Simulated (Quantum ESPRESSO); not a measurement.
# Atoms in PbO

PbO (space group Pbcm, No. 57), with a = 5.767 Å, b = 5.388 Å and c = 4.653 Å. The picture shows the structure after relaxing cell and atoms with LDA in Quantum ESPRESSO.

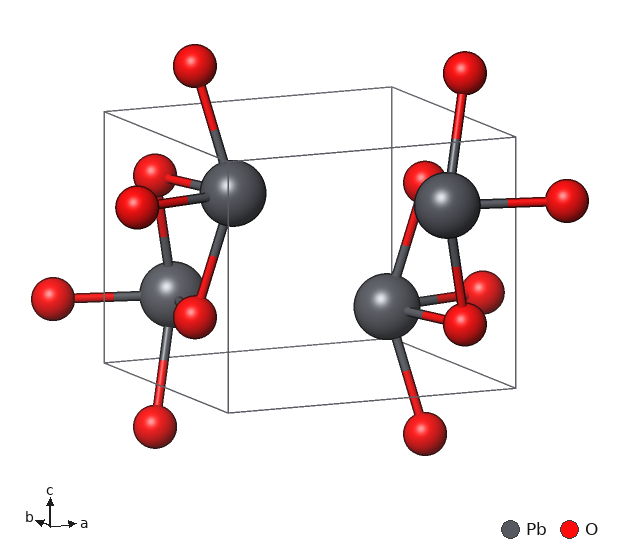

The frame is the conventional cell. Atoms beyond the cell are drawn where they complete the neighbours of those inside.

Each Pb has four O neighbours, two at 2.22–2.25 Å and two at 2.43 Å. Each O is bound to four Pb. The bonds drawn link the atoms into layers; none run from one layer to the next.

With 4 formula units in a cell of 144.6 Å³ the density is 10.25 g/cm³.

Cost of the run (Quantum ESPRESSO's pw.x, cell relaxation, LDA, PbO, 8 atoms, k-mesh 4×4×4, cutoff 612.3 eV): 7.1 min of wall time on 8 MPI ranks of Arm Neoverse V2, shared host.

[This study's Quantum ESPRESSO runs used version 7.5.]
